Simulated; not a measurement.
# LiPb: ions taken out

The task, for LiPb: relax the crystal and take Li out step by step and find the energy, voltage and change of the cell.

Method: DFT PBE, scalar-relativistic, plane waves, PAW.

4 further runs of the same task are left out: 4 set aside as unsound or not needed.

**1. Starting point**

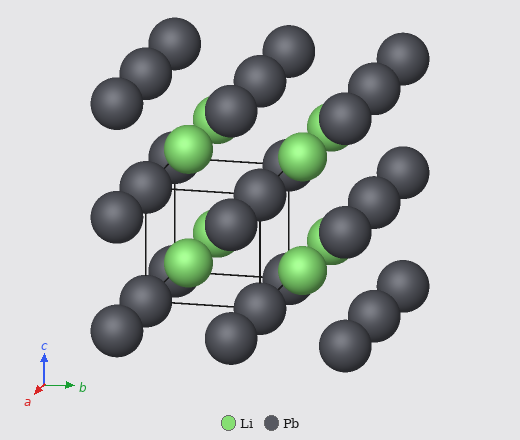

Start, viewed slightly off an axis; lithium green, lead dark grey. 2×2×2 cells are drawn. Atoms on the faces are drawn again on the opposite ones.

Structure file:

```xyz
2
Lattice="3.5220 0.0000 0.0000 0.0000 3.5220 0.0000 0.0000 0.0000 3.5220" Properties=species:S:1:pos:R:3 pbc="T T T"
Li    1.7610    1.7610    1.7610
Pb    0.0000    0.0000    0.0000
```

Source of the structure: the Crystallography Open Database.

**2. Quick check of gap, pressure and forces**

Input file input.yaml:

```yaml
crystal:
  lattice:
    - [3.522, 0.0, 0.0]
    - [0.0, 3.522, 0.0]
    - [0.0, 0.0, 3.522]
  atoms:
    - { symbol: Li, position: [0.5, 0.5, 0.5] }
    - { symbol: Pb, position: [0.0, 0.0, 0.0] }
basis:
  ecutwfc: 420
kpoints:
  mp_grid: { grid: [6, 6, 6] }
hamiltonian:
  xc: pbe
scf:
  occupations: { method: gaussian, width: 0.1 }
output:
  forces: true
  stress: true
  eigenvalues: true
```

Launch:

```
$ dft run input.yaml --threads 2 --pin off --max-ram 5120MiB --backend cpu --events-out ev --progress --plain --runs-dir out
```

The program printed, shortened:

```text
Warning: RAYON_NUM_THREADS=2 ignored (pool sized by the plan → 2); use --threads N
[...]
Pseudopotentials: kind: paw
Pseudopotential: Li, paw, valence charge 3, recommended cutoff 420 eV (normal), Li.paw
Pseudopotential: Pb, paw, valence charge 14, recommended cutoff 420 eV (normal), Pb.paw
Functional definition: PBE
[...]
Crystal: 2 atoms, lattice volume = 43.689 Å³
Basis set: ecut = 420 eV, 847 PW (Γ), exchange–correlation on 48×48×48 points (8 copies of the dense FFT grid, shifted against one another)
Bands: 13, of which v1, the nominal top of the filled ones, is band 9 counted from 1 (8 counted from 0)
Symmetry: 48 space group operations
Space group: Pm-3m (ITA 221), of the structure as read, at distance tolerance 3.5e-5 Å
[...]
SCF converged after 6 iterations
Free energy (F): -12111.675466 eV
[...]
E sigma→0 (E₀):  -12111.672542 eV
Entropy (-TS):   -0.005848 eV (-2.924 meV/atom)
Fermi energy:    8.646484 eV
[...]
--- Forces (eV/Å), atoms counted from 1 ---
  atom   1  Li     0.00000000    -0.00000000     0.00000000
  atom   2  Pb    -0.00000000     0.00000000    -0.00000000
[...]
--- Stress (GPa, compression-positive) ---
        1.228308      -0.000000       0.000000
       -0.000000       1.228308       0.000000
        0.000000       0.000000       1.228308
  P = ⅓ Tr σ = 1.2283 GPa (12.283 kbar)
--- Band table (eV; the first three rows and the last of 20) ---
  k-point 0: bands = ["-38.3111", "-8.4925", "-8.4925", "-8.2379", "-8.2379", "-8.2379", "-2.1461", "10.7016", "10.7016", "10.7016", "13.9553", "14.8894", "14.8894"]
[...]
```

Wall time 0.43 s (2 threads of Arm Neoverse V2, shared host); peak memory 0.31 GiB.

Read-out: pressure 1.2 GPa, largest force 0.00 eV/Å, gap on this mesh none (metal). The gap decides the next run's mesh: 10×10×10 points.

**3. The relaxation**

input.yaml: that of step 2 with these lines changed.

```diff
@@ -11,3 +11,3 @@
 kpoints:
-  mp_grid: { grid: [6, 6, 6] }
+  mp_grid: { grid: [10, 10, 10] }
 hamiltonian:
@@ -20 +20,6 @@
   eigenvalues: true
+relax:
+  adjacent_minimum: "off"
+  f_tol: 0.02
+  max_steps: 70
+  cell: { stress_tol: 0.1 }
```

Launch:

```
$ dft run input.yaml --threads 2 --pin off --max-ram 5120MiB --backend cpu --events-out ev --progress --plain --runs-dir out
```

The program printed:

```text
Warning: RAYON_NUM_THREADS=2 ignored (pool sized by the plan → 2); use --threads N
Engine: dft, aarch64-unknown-linux-gnu
[... 4 set-up lines as earlier in the session ...]
  parameter kappa = 0.804
  parameter beta = 0.06672455060314922
  exchange = pbe_x(kappa = kappa, mu = beta*pi^2/3)
  correlation = pbe_c(beta = beta)
Crystal: 2 atoms, lattice volume = 43.689 Å³
Basis set: ecut = 420 eV, 847 PW (Γ), exchange–correlation on 48×48×48 points (8 copies of the dense FFT grid, shifted against one another)
Bands: 13, of which v1, the nominal top of the filled ones, is band 9 counted from 1 (8 counted from 0)
[... 2 set-up lines as earlier in the session ...]
k-points: 56 of 1000
Non-local potential: Li, projectors of the file, l = 0: 3, l = 1: 2, l = 2: 1
Non-local potential: Pb, projectors of the file, l = 0: 2, l = 1: 2, l = 2: 2, l = 3: 2
PAW form: soft (Blöchl's): semilocal exchange-correlation on the pseudo side does not see the compensation charge
PAW one-centre angular grid: Li, 110 points (default); XC on 64 Gauss nodes
PAW one-centre angular grid: Pb, 590 points (default); XC on 64 Gauss nodes
Initial density: superposition of atomic densities (neutral atoms: chi_scale 0, normalization atom), corrected by the library's trained network
Initial wavefunctions: pseudopotential atomic-orbital guess
Functional: x = pbe(κ = 0.804, μ = 0.2195149727645171), c = pbe(β = 0.06672455060314922)
SCF iter   1: F=—  HF=-12111.653508 eV  |F-HF|=—  |Δ(HF+E_count)|=         —  Δρ=4.98e-4  dr2=3.28e-5  ethr=1.77e-3  ⟨swp⟩=6.1  Hψ=4195  notcnv=0
preconditioner: auto → none  [metal: Δε(μ)=0.020 eV  Ē_g=17.840 eV  σ=0.100 eV  W_gap=0.11  n_scr=6 (ndim 8)  ℏωp=21.8 eV  f_vac=0.000  D(μ)=0.56/eV (n_scr^D=0)  sad-step TF]
SCF iter   2: F=—  HF=-12111.652811 eV  |F-HF|=—  |Δ(HF+E_count)|=   6.97e-4  Δρ=4.11e-4  dr2=8.47e-5  ethr=1.93e-7  ⟨swp⟩=3.3  Hψ=2008  notcnv=0
SCF iter   3: F=—  HF=-12111.652793 eV  |F-HF|=—  |Δ(HF+E_count)|=   1.74e-5  Δρ=1.43e-4  dr2=6.23e-6  ethr=1.93e-7  ⟨swp⟩=2.0  Hψ=1123  notcnv=0
SCF iter   4: F=—  HF=-12111.652800 eV  |F-HF|=—  |Δ(HF+E_count)|=   6.79e-6  Δρ=4.10e-5  dr2=2.59e-7  ethr=3.67e-8  ⟨swp⟩=2.8  Hψ=1175  notcnv=0
iter 5 did not close the SCF: its close was put off for the readings that it lacked (scf_convergence_deferred on its scf_iter line)
SCF iter   5: F=-12111.652801 eV  HF=-12111.652801 eV  |F-HF|=8.63e-9  |Δ(HF+E_count)|=   8.91e-7  Δρ=4.19e-6  dr2=2.90e-9  ethr=1.53e-9  ⟨swp⟩=2.9  Hψ=1112  notcnv=0
SCF iter   6: F=-12111.652801 eV  HF=-12111.652801 eV  |F-HF|=1.09e-11  |Δ(HF+E_count)|=   9.78e-9  Δρ=2.46e-7  dr2=1.95e-11  ethr=1.70e-11  ⟨swp⟩=3.3  Hψ=2755  notcnv=0
SCF 1 converged in 6 iterations: F = -12111.652801 eV  dr2 = 1.95e-11
relax step   1: F+E_penalty+E_count = -12111.65280118 eV  Δ(F+E_penalty+E_count) = +0.000e0 eV  max|allowed force component| = 9.401e-30 eV/Å  Δτ_max = 0.0000 Å  P = +1.368 GPa  Ω = 43.689 Å³  (6 SCF iters, dr2 threshold 1.00e-7 eV, accepted)
Crystal: 2 atoms, lattice volume = 45.890 Å³
Basis set: ecut = 420 eV, 895 PW (Γ), exchange–correlation on 48×48×48 points (8 copies of the dense FFT grid, shifted against one another)
Initial density: handed on by an earlier stage of this run
Initial wavefunctions: those handed on with the density
iter 1 solved again at ethr=4.06e-6 eV; its pass at ethr=3.10e-3 eV (dr2=6.90e-4 eV) is discarded
SCF iter   1: F=—  HF=-12111.659727 eV  |F-HF|=—  |Δ(HF+E_count)|=         —  Δρ=1.07e-3  dr2=8.29e-4  ethr=4.06e-6  ⟨swp⟩=2.6  Hψ=5957  notcnv=0
preconditioner: auto → none  [metal: Δε(μ)=0.041 eV  Ē_g=17.672 eV  σ=0.100 eV  W_gap=0.22  n_scr=6 (ndim 8)  ℏωp=21.2 eV  f_vac=0.000  D(μ)=0.73/eV (n_scr^D=0)]
SCF iter   2: F=—  HF=-12111.659301 eV  |F-HF|=—  |Δ(HF+E_count)|=   4.26e-4  Δρ=5.46e-4  dr2=6.56e-5  ethr=4.06e-6  ⟨swp⟩=2.6  Hψ=1115  notcnv=0
SCF iter   3: F=—  HF=-12111.659252 eV  |F-HF|=—  |Δ(HF+E_count)|=   4.93e-5  Δρ=1.51e-4  dr2=4.47e-6  ethr=3.86e-7  ⟨swp⟩=2.3  Hψ=981  notcnv=0
SCF iter   4: F=—  HF=-12111.659252 eV  |F-HF|=—  |Δ(HF+E_count)|=   1.75e-7  Δρ=2.87e-5  dr2=2.92e-7  ethr=2.63e-8  ⟨swp⟩=1.9  Hψ=809  notcnv=0
SCF iter   5: F=-12111.659252 eV  HF=-12111.659252 eV  |F-HF|=2.20e-10  |Δ(HF+E_count)|=   9.67e-8  Δρ=1.20e-6  dr2=2.88e-10  ethr=1.18e-9  ⟨swp⟩=5.3  Hψ=3339  notcnv=0
SCF 2 converged in 5 iterations: F = -12111.659252 eV  dr2 = 2.88e-10
relax step   2: F+E_penalty+E_count = -12111.65925204 eV  Δ(F+E_penalty+E_count) = -6.451e-3 eV  max|allowed force component| = 2.630e-30 eV/Å  Δτ_max = 0.0000 Å  P = -0.316 GPa  Ω = 45.890 Å³  energy of the carried Pulay correction = -2.065e-4 eV  (5 SCF iters, dr2 threshold 2.00e-7 eV, accepted)
Crystal: 2 atoms, lattice volume = 45.461 Å³
iter 1 solved again at ethr=1.24e-7 eV; its pass at ethr=3.10e-3 eV (dr2=2.11e-5 eV) is discarded
SCF iter   1: F=—  HF=-12111.659790 eV  |F-HF|=—  |Δ(HF+E_count)|=         —  Δρ=2.03e-4  dr2=2.93e-5  ethr=1.24e-7  ⟨swp⟩=3.2  Hψ=5581  notcnv=0
preconditioner: auto → none  [metal: Δε(μ)=0.040 eV  Ē_g=17.669 eV  σ=0.100 eV  W_gap=0.22  n_scr=6 (ndim 8)  ℏωp=21.3 eV  f_vac=0.000  D(μ)=0.69/eV (n_scr^D=0)]
SCF iter   2: F=—  HF=-12111.659753 eV  |F-HF|=—  |Δ(HF+E_count)|=   3.73e-5  Δρ=1.06e-4  dr2=2.40e-6  ethr=1.24e-7  ⟨swp⟩=2.3  Hψ=1099  notcnv=0
SCF iter   3: F=-12111.659752 eV  HF=-12111.659752 eV  |F-HF|=2.67e-8  |Δ(HF+E_count)|=   9.27e-7  Δρ=2.97e-5  dr2=1.69e-7  ethr=1.18e-9  ⟨swp⟩=6.8  Hψ=3759  notcnv=0
SCF 3 converged in 3 iterations: F = -12111.659752 eV  dr2 = 1.69e-7
relax step   3: F+E_penalty+E_count = -12111.65975173 eV  Δ(F+E_penalty+E_count) = -4.997e-4 eV  max|allowed force component| = 1.183e-30 eV/Å  Δτ_max = 0.0000 Å  P = -0.026 GPa  Ω = 45.461 Å³  energy of the carried Pulay correction = -1.675e-4 eV  (3 SCF iters, dr2 threshold 2.00e-7 eV, accepted)
Initial wavefunctions: pseudopotential atomic-orbital guess (no wavefunctions were taken with the density)
iter 1 solved again at ethr=4.47e-7 eV; its pass at ethr=3.10e-3 eV (dr2=7.61e-5 eV) is discarded
SCF iter   1: F=—  HF=-12111.659915 eV  |F-HF|=—  |Δ(HF+E_count)|=         —  Δρ=8.59e-5  dr2=2.43e-7  ethr=4.47e-7  ⟨swp⟩=2.8  Hψ=5970  notcnv=0
preconditioner: auto → none  [metal: Δε(μ)=0.040 eV  Ē_g=17.676 eV  σ=0.100 eV  W_gap=0.22  n_scr=6 (ndim 8)  ℏωp=21.3 eV  f_vac=0.000  D(μ)=0.69/eV (n_scr^D=0)]
SCF iter   2: F=—  HF=-12111.659915 eV  |F-HF|=—  |Δ(HF+E_count)|=   4.50e-7  Δρ=4.34e-5  dr2=6.22e-8  ethr=1.43e-9  ⟨swp⟩=2.0  Hψ=1206  notcnv=0
SCF iter   3: F=—  HF=-12111.659921 eV  |F-HF|=—  |Δ(HF+E_count)|=   5.51e-6  Δρ=8.12e-6  dr2=4.35e-9  ethr=3.66e-10  ⟨swp⟩=2.0  Hψ=1206  notcnv=0
SCF iter   4: F=—  HF=-12111.659921 eV  |F-HF|=—  |Δ(HF+E_count)|=   1.83e-7  Δρ=5.97e-7  dr2=1.22e-10  ethr=2.56e-11  ⟨swp⟩=2.0  Hψ=1206  notcnv=0
SCF iter   5: F=-12111.659921 eV  HF=-12111.659921 eV  |F-HF|=0.00e0  |Δ(HF+E_count)|=  3.82e-10  Δρ=1.46e-7  dr2=1.31e-11  ethr=1.00e-12  ⟨swp⟩=5.3  Hψ=2751  notcnv=0
SCF 4 converged in 5 iterations: F = -12111.659921 eV  dr2 = 1.31e-11
relax step   4: F+E_penalty+E_count = -12111.65992104 eV  Δ(F+E_penalty+E_count) = -1.693e-4 eV  max|allowed force component| = 5.095e-31 eV/Å  Δτ_max = 0.0000 Å  P = -0.026 GPa  Ω = 45.461 Å³  stress off target by 2.56e-2 GPa  SCF on the basis re-selected at this cell (its energy is not comparable with the rows above)  (5 SCF iters)
basis re-selected at this cell: Δ(F+E_penalty+E_count) = -1.693e-4 eV, ΔP = -0.000 GPa vs the last step (what re-selecting the basis moved, of the pressure what is left beyond the Pulay correction that the steps carried, after the strain that the cell walked since its last selection, with what the two solves' SCF thresholds leave and, on support functions, any second-order correction that the steps lacked; it is no measure of the basis error at this ecutwfc). This SCF's stress stands 2.56e-2 GPa from its target on what of the cell is left free (relax.cell.stress_tol is 1.00e-1 GPa) and its largest allowed force component is 5.09e-31 eV/Å (relax.f_tol is 2.00e-2 eV/Å): within both
SCF converged after 5 iterations
Free energy (F): -12111.659921 eV
Harris-Foulkes:  -12111.659921 eV  (|F-HF|=0.00e0)
Internal energy: -12111.656456 eV  (E = F + TS)
E sigma→0 (E₀):  -12111.658189 eV
Entropy (-TS):   -0.003465 eV (-1.733 meV/atom)
Fermi energy:    7.882321 eV
--- Per-component energies (eV) ---
  E_band       = -147.468225
  E_kinetic    = 311.538864
  E_local      = -1262.702925  (includes V_loc(G=0)·N_el)
  E_nonlocal   = 316.192775
  E_hartree    = 491.720294
  E_xc         = -231.102289
  E_vxc        = -145.947493  (∫ρ·V_xc dr)
  E_paw        = -10428.039757  (= ΣΔE_a)
  E_vpaw       = -349.990092  (= ΣTr[D̂ρ^β])
  E_aug_tail   = 0.000061  (compensation charges beyond the density's cutoff)
  E_ewald      = -1309.263480
  E_smearing   = -0.003465  (= −TS)
  E_closure    = -0.000000  (closes the sum)
  Σ components = -12111.659921   (vs F -12111.659921, Δ=0.00e0)
--- Forces (eV/Å), atoms counted from 1 ---
  atom   1  Li     0.00000000     0.00000000    -0.00000000
  atom   2  Pb     0.00000000     0.00000000    -0.00000000
  max |Σ_I F_I| component: 1.08e-30 eV/Å
--- Stress (GPa, compression-positive) ---
       -0.025650       0.000000      -0.000000
        0.000000      -0.025650      -0.000000
       -0.000000      -0.000000      -0.025650
  P = ⅓ Tr σ = -0.0256 GPa (-0.256 kbar)
--- Band table (eV; the first three rows and the last of 56) ---
  k-point 0: bands = ["-38.7682", "-8.9211", "-8.9211", "-8.6970", "-8.6970", "-8.6970", "-2.4119", "10.1896", "10.1896", "10.1896", "13.1343", "14.3147", "14.3147"]
  k-point 1: bands = ["-38.7681", "-8.9198", "-8.9017", "-8.7039", "-8.7039", "-8.6964", "-2.3155", "9.1165", "10.3229", "10.3229", "13.3682", "14.4005", "15.3613"]
  k-point 2: bands = ["-38.7679", "-8.9166", "-8.8511", "-8.7216", "-8.7216", "-8.6949", "-2.0352", "7.3553", "10.7123", "10.7123", "13.4928", "14.6580", "17.5430"]
  k-point 55: bands = ["-38.7652", "-8.8512", "-8.8512", "-8.8512", "-8.5779", "-8.5779", "2.1393", "7.3923", "7.3923", "7.3923", "10.4389", "10.4389", "10.4389"]
--- Relaxed structure (3 steps of the walk, 3 accepted, 1 SCFs on fresh bases) ---
  F+E_penalty+E_count = -12111.65992104 eV   max|allowed force component| = 5.095e-31 eV/Å   (the final SCF, on the basis selected at the relaxed cell)
  cell:  # Å, volume = 45.4606 Å³
    - [3.5689889626072975, -8.9876730738071e-34, -5.135813185032629e-34]
    - [-8.9876730738071e-34, 3.5689889626072975, 0.0]
    - [3.8518598887744713e-34, 0.0, 3.5689889626072975]
  atoms:
    - { symbol: Li, position: [0.5, 0.5, 0.5] }
    - { symbol: Pb, position: [-1.8592168685168563e-33, 2.551866290121256e-34, 1.8227616358009875e-34] }
```

Wall time 3.4 s (2 threads of Arm Neoverse V2, shared host); peak memory 0.36 GiB.

Step by step:

```csv
step,energy from step 1 (eV/cell),largest force component (eV/Å),pressure (GPa),volume (Å³)
1,0.0000,0.0000,1.37,43.69
2,-0.0065,0.0000,-0.32,45.89
3,-0.0070,0.0000,-0.03,45.46
4,-0.0071,0.0000,-0.03,45.46
```

Step 1 is the start. Step 4 repeats the geometry before it on a plane-wave basis chosen anew for that cell, so its energy need not be comparable with the rows above.

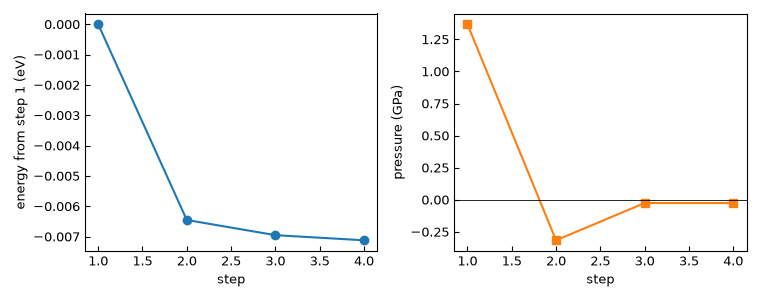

Energy and pressure along the relaxation.

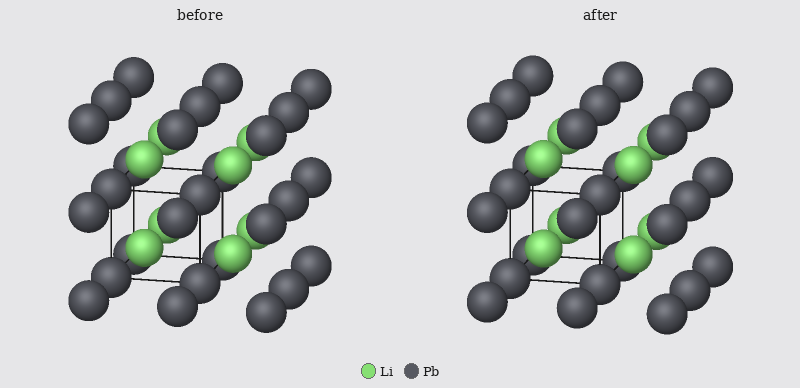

Before and after, at one scale. The change is too small to see at this scale.

|  | before | after | change |
| --- | --- | --- | --- |
| a (Å) | 3.522 | 3.569 | +1.3 % |
| b (Å) | 3.522 | 3.569 | +1.3 % |
| c (Å) | 3.522 | 3.569 | +1.3 % |
| volume (Å³/atom) | 21.84 | 22.73 | +4.1 % |
| shortest distance (Å) | 3.050 | 3.091 | +1.3 % |
| space group (0.01 Å) | Pm-3m | Pm-3m | same |

Forces and stress were held to the start's 48 operations: a distortion of lower symmetry was not tested.

**4. Next: all Li taken out**

What is left holds 1 Pb; the cell stays neutral.

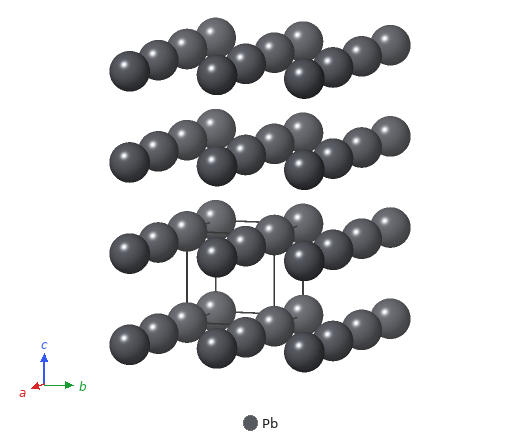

The cell before any run, seen slightly off an axis (lead dark grey). 3×2×3 cells are drawn; atoms on the faces stand again on the opposite ones.

**5. A first look at the start**

Input file input.yaml:

```yaml
crystal:
  lattice:
    - [3.5689889626, 0.0, 0.0]
    - [0.0, 3.5689889626, 0.0]
    - [0.0, 0.0, 3.5689889626]
  atoms:
    - { symbol: Pb, position: [0.0, 0.0, 0.0] }
basis:
  ecutwfc: 420
kpoints:
  mp_grid: { grid: [6, 6, 6] }
hamiltonian:
  xc: pbe
scf:
  occupations: { method: gaussian, width: 0.1 }
output:
  forces: true
  stress: true
  eigenvalues: true
```

Launch:

```
$ dft run input.yaml --threads 2 --pin off --max-ram 5120MiB --backend cpu --events-out ev --progress --plain --runs-dir out
```

The program printed, shortened:

```text
[...]
SCF converged after 6 iterations
Free energy (F): -11905.976573 eV
[...]
E sigma→0 (E₀):  -11905.972349 eV
Entropy (-TS):   -0.008447 eV (-8.447 meV/atom)
Fermi energy:    5.665895 eV
[...]
--- Forces (eV/Å), atoms counted from 1 ---
  atom   1  Pb    -0.00000000     0.00000000     0.00000000
[...]
--- Stress (GPa, compression-positive) ---
       -4.862930       0.000000       0.000000
        0.000000      -4.862930       0.000000
        0.000000       0.000000      -4.862930
  P = ⅓ Tr σ = -4.8629 GPa (-48.629 kbar)
--- Band table (eV; the first three rows and the last of 20) ---
  k-point 0: bands = ["-11.2080", "-11.2080", "-10.9711", "-10.9711", "-10.9711", "-3.9781", "9.6162", "9.6162", "9.6162", "11.6683", "13.7119"]
[...]
```

Run time: 0.37 s. Hardware: 2 threads of Arm Neoverse V2, shared host; peak memory 0.3 GiB.

The probe gives pressure -4.9 GPa, largest force 0.00 eV/Å, gap on this mesh none (metal). Stress or forces are large, so a loose relaxation on a coarse mesh comes first.

[end of part 1 of 4]
